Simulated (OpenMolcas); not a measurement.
# Energy and gradient calculation of SnH2F2 (part 1 of 2)

- system: SnH2F2
- method: M06-L/def2-SVP, RKS (OpenMolcas 26.06)

The geometry comes from this level: PBE0-D4/def2-TZVP.

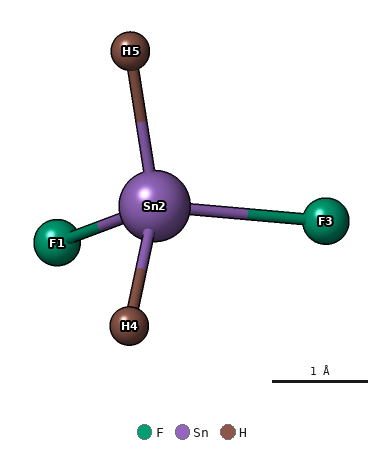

*The structure as given in the input (ball-and-stick view, seen at a tilt; atoms are numbered from 1 in the order of the input). Sticks mark near contacts.*

Bond lengths as drawn: F–Sn 1.91 Å and H–Sn 1.69 Å.

Key numbers:

| quantity | value |
| --- | --- |
| outcome | converged |
| total energy | −415.194688 hartree |
| basis functions | 64 |
| largest force | 0.937 eV/Å |
| HOMO | −8.44 eV |
| LUMO | −1.17 eV |
| dipole moment | 3.35 debye |
| hardware | 1 thread of Arm Neoverse V2, 128 GiB of memory available, shared host |
| wall time | 17 s |
| peak memory | 0.4 GiB |

Input file:
```
* F2H2Sn Kohn-Sham DFT
>>> EXPORT MOLCAS_PRINT=2
&gateway
baslib = $CurrDir
coord
5
angstrom
F       -0.343500      -0.356300       1.741400
Sn       0.128900      -0.073200      -0.086200
F       -1.231200       1.110700      -0.712400
H       -0.087400      -1.547100      -0.889100
H        1.583200       0.792100      -0.095000
basis = def2-SVP
group = NoSym
&seward
gridinput
Grid=UltraFine
End of Grid
&scf
ksdft = M06L
thresholds = 1e-10 1e-07 1e-07 1e-05
prorbitals = 1 2
&alaska
```

Launched with:
```bash
export MOLCAS_MEM=1860
pymolcas job.input > job.log
```

What the program printed:
```
--- Start Module: gateway ---

                                              &GATEWAY

                       available to each process: 1.9 GB of memory, 1 thread

 Basis Set     1 Label: F.DEF2-SVP
 Basis set is read from library:.
 basistype.tbl is not found

 Basis Set     2 Label: SN.DEF2-SVP
 Basis set is read from library:.
 basistype.tbl is not found

 Basis Set     3 Label: F.DEF2-SVP
 Basis set is read from library:.
 basistype.tbl is not found

 Basis Set     4 Label: H.DEF2-SVP
 Basis set is read from library:.
 basistype.tbl is not found

++    Symmetry information:
      ---------------------

                    Character Table for C1

                             E
                    a        1  x, y, xy, Rz, z, xz, Ry, yz, Rx, I
--

++    Basis set information:
      ----------------------

      Basis set label: F.DEF2-SVP.........

      Electronic valence basis set:
      ------------------
      Associated Effective Charge   9.000000 au
      Associated Actual Charge      9.000000 au
      Nuclear Model: Point charge

      Shell  nPrim  nBasis  Cartesian Spherical Contaminant
         s       7       3        X
         p       4       2        X
         d       1       1                 X

      Basis set label: SN.DEF2-SVP....ECP.....

      Electronic valence basis set:
      ------------------
      Associated Effective Charge  22.000000 au
      Associated Actual Charge     50.000000 au
      Nuclear Model: Point charge

      Shell  nPrim  nBasis  Cartesian Spherical Contaminant
         s      10       4        X
         p       7       4        X
         d       6       2                 X

      Pseudo Potential specification:
      =======================================

      Number of Core Electrons:  28

      Potential  nTerms
           H       2
         s-H       4
         p-H       6
         d-H       6

      Effective Core Potential specification:
      =======================================

      Basis set label: F.DEF2-SVP.........

      Electronic valence basis set:
      ------------------
      Associated Effective Charge   9.000000 au
      Associated Actual Charge      9.000000 au
      Nuclear Model: Point charge

      Shell  nPrim  nBasis  Cartesian Spherical Contaminant
         s       7       3        X
         p       4       2        X
         d       1       1                 X

      Basis set label: H.DEF2-SVP.........

      Electronic valence basis set:
      ------------------
      Associated Effective Charge   1.000000 au
      Associated Actual Charge      1.000000 au
      Nuclear Model: Point charge

      Shell  nPrim  nBasis  Cartesian Spherical Contaminant
         s       4       2        X
         p       1       1        X
--

++    Molecular structure info:
      -------------------------

                    ************************************************
                    **** Cartesian Coordinates / bohr, angstrom ****
                    ************************************************

     Center  Label                x              y              z                     x              y              z
        1      F1              -0.649121      -0.673309       3.290769             -0.343500      -0.356300       1.741400
        2      SN2              0.243586      -0.138328      -0.162894              0.128900      -0.073200      -0.086200
        3      F3              -2.326631       2.098919      -1.346241             -1.231200       1.110700      -0.712400
        4      H4              -0.165162      -2.923595      -1.680155             -0.087400      -1.547100      -0.889100
        5      H5               2.991814       1.496852      -0.179524              1.583200       0.792100      -0.095000

                    ***************************************
                    *    InterNuclear Distances / bohr    *
                    ***************************************

               1 F1            2 SN2           3 F3            4 H4            5 H5
    1 F1       0.000000
    2 SN2      3.607066        0.000000
    3 F3       5.656956        3.607159        0.000000
    4 H4       5.477964        3.197948        5.478056        0.000000
    5 H5       5.478042        3.197945        5.478099        5.635490        0.000000

                    *******************************************
                    *    InterNuclear Distances / angstrom    *
                    *******************************************

               1 F1            2 SN2           3 F3            4 H4            5 H5
    1 F1       0.000000
    2 SN2      1.908777        0.000000
    3 F3       2.993532        1.908826        0.000000
    4 H4       2.898814        1.692281        2.898862        0.000000
    5 H5       2.898855        1.692280        2.898885        2.982173        0.000000
--

            Nuclear Potential Energy            144.60973699 au

--- Stop Module: gateway /rc=_RC_ALL_IS_WELL_ ---

--- Start Module: seward ---

                                              &SEWARD

                       available to each process: 1.9 GB of memory, 1 thread

               SEWARD will generate:
                  Multipole Moment integrals up to order  2
                  Kinetic Energy integrals
                  Nuclear Attraction integrals (point charge)
                  One-Electron Hamiltonian integrals modified with ECP contributions
                  Velocity integrals
                  Pseudo Potential integrals
                  Orbital angular momentum around ( -0.1531   0.0567   0.0972 )
                  Velocity quadrupole around ( -0.1531   0.0567   0.0972 )
                  Two-Electron Repulsion integrals

                   Integrals are discarded if absolute value <: 1.00E-14
                   Integral cutoff threshold is set to       <: 1.00E-16

            Nuclear Potential Energy            144.60973699 au

      Basis set specifications :
      Symmetry species         a
      Basis functions           64

--- Stop Module: seward /rc=_RC_ALL_IS_WELL_ ---
--- Module seward spent 1 second ---

--- Start Module: scf ---

                                                &SCF

                       available to each process: 1.9 GB of memory, 1 thread

 ###############################################################################
 ###     Minimized-density-differences option turned off!                    ###
 ###############################################################################
++    Input section:
      --------------

      Header of the integral files:

      Cartesian coordinates in angstrom:
      -----------------------------------------------------
      No.  Label        X            Y            Z
      -----------------------------------------------------
       1   F1        -0.34350000  -0.35630000   1.74140000
       2   SN2        0.12890000  -0.07320000  -0.08620000
       3   F3        -1.23120000   1.11070000  -0.71240000
       4   H4        -0.08740000  -1.54710000  -0.88910000
       5   H5         1.58320000   0.79210000  -0.09500000
      -----------------------------------------------------
      Nuclear repulsion energy =  144.60973699
--

++    Orbital specifications:
      -----------------------

      Symmetry species               1
                                     a
      Frozen orbitals                0
      Occupied orbitals             21
      Secondary orbitals            43
      Deleted orbitals               0
      Total number of orbitals      64
      Number of basis functions     64
--

      Molecular charge                           0.000

      Numerical integration parameters
      --------------------------------
      Radial quadrature type:                         MHL
      Size of radial grid:                            99
      Lebedev angular grid:                           41
      Angular grid pruned with the crowding factor:  1.00E+10
                                 and fading factor:  1.00E+01
      Screening threshold for integral computation:   1.00E-11
      Radial quadrature accuracy:                     1.00E-25
      Maximum batch size:                             128
      AO values are stored on disk
      The same grid will be used for all iterations.

      DFT functional specifications
      -----------------------------
      Using Libxc version: 6.2.2
      Please cite the following reference:
      S. Lehtola, C. Steigemann, M. J.T. Oliveira, and M. A.L. Marques.,  SoftwareX 7, 1–5 (2018) doi:10.1016/j.softx.2017.11.002

      * Minnesota M06-L exchange functional
      * Minnesota M06-L correlation functional
        - Y. Zhao and D. G. Truhlar.,  Theor. Chem. Acc. 120, 215 (2008) doi:10.1007/s00214-007-0310-x

++    Optimization specifications:
      ----------------------------

      SCF Algorithm: Conventional
      D(i)-D(i-1) density differences are used
      Number of density matrices in core                 5
      Maximum number of NDDO SCF iterations            400
      Maximum number of HF SCF iterations              400
      Threshold for SCF energy change             1.00E-10
      Threshold for density matrix                1.00E-07
      Threshold for Fock matrix                   1.00E-07
      Threshold for linear dependence             1.00E-09
      Threshold at which DIIS is turned on        1.50E-01
      Maximum depth in the DIIS procedure                5
      Maximum depth in the BFGS Hessian update          30
      Threshold at which QNR/C2DIIS is turned on  7.50E-02
      Threshold for Norm(delta) (QNR/C2DIIS)      1.00E-05
      All orbitals punched on: SCFORB
--

      Input vectors read from INPORB
      Orbital file label: *Guess orbitals

++ Convergence information
                                   M06L       iterations: Energy and convergence statistics

Iter     Tot. M06L       One-elec.       Two-elec.     Energy      Max Dij or  Max Fij      DNorm      TNorm      AccCon     Time
         Energy          Energy          Energy        Change      Delta Norm                                                in Sec.
   1  -395.960519929  -958.181187052   417.610930132   0.00E+00    8.29E-01*   1.69E+01*    1.02E+01   1.57E+02   None         1.
   2  -412.973838014  -980.171836252   422.588261247  -1.70E+01*   7.03E-01*   5.30E-01*    8.50E+00   1.59E+02   EDIIS        1.
   3  -412.078870263  -991.330878831   434.642271577   8.95E-01*   2.97E-01*   2.38E-01*    6.95E+00   1.60E+02   EDIIS        1.
   4  -415.121116403  -985.527511312   425.796657917  -3.04E+00*   4.28E-01*   6.85E-02*    2.41E+00   1.59E+02   EDIIS        1.
   5  -414.848322815  -981.013375718   421.555315911   2.73E-01*   1.04E-01*   3.95E-02*    2.33E+00   1.58E+02   EDIIS        1.
   6  -415.176471269  -984.532297883   424.746089623  -3.28E-01*   3.83E-02*   1.56E-02*    7.26E-01   1.59E+02   c2DIIS       1.
   7  -415.193993051  -984.554051199   424.750321156  -1.75E-02*   3.44E-02*   6.48E-03*    2.28E-01   1.59E+02   QNRc2DIIS    1.
   8  -415.194028162  -985.486218801   425.682453647  -3.51E-05*   1.68E-02*   7.10E-03*    1.81E-01   1.59E+02   QNRc2DIIS    1.
   9  -415.194626695  -985.009004934   425.204641247  -5.99E-04*   4.28E-03*   2.35E-03*    8.11E-02   1.59E+02   QNRc2DIIS    1.
  10  -415.194687639  -985.013233766   425.208809135  -6.09E-05*   2.06E-04*   5.43E-05*    2.09E-02   1.59E+02   QNRc2DIIS    1.
  11  -415.194687714  -985.015326168   425.210901462  -7.51E-08*   5.27E-05*   8.30E-06*    1.19E-03   1.59E+02   QNRc2DIIS    1.
  12  -415.194687715  -985.015101646   425.210676939  -9.16E-10*   2.29E-05*   8.44E-06*    3.23E-04   1.59E+02   QNRc2DIIS    1.
  13  -415.194687716  -985.015070736   425.210646029  -4.31E-10*   1.29E-05*   5.64E-06*    1.01E-04   1.59E+02   QNRc2DIIS    1.
  14  -415.194687716  -985.015115519   425.210690811  -3.68E-10*   4.78E-07    1.62E-07*    6.87E-05   1.59E+02   QNRc2DIIS    1.
  15  -415.194687716  -985.015119649   425.210694942   2.27E-12*   6.53E-08    2.04E-08     2.21E-06   1.59E+02   QNRc2DIIS    1.
  16  -415.194687716  -985.015119234   425.210694527  -1.02E-12    7.38E-09    4.18E-09     3.81E-07   1.59E+02   QNRc2DIIS    1.

       Convergence after  16 Iterations
--

 *****************************************************************************************************************************
 *                                             SCF/KS-DFT Program, Final results                                             *
 *                                                       Final Results                                                       *
 *****************************************************************************************************************************
```
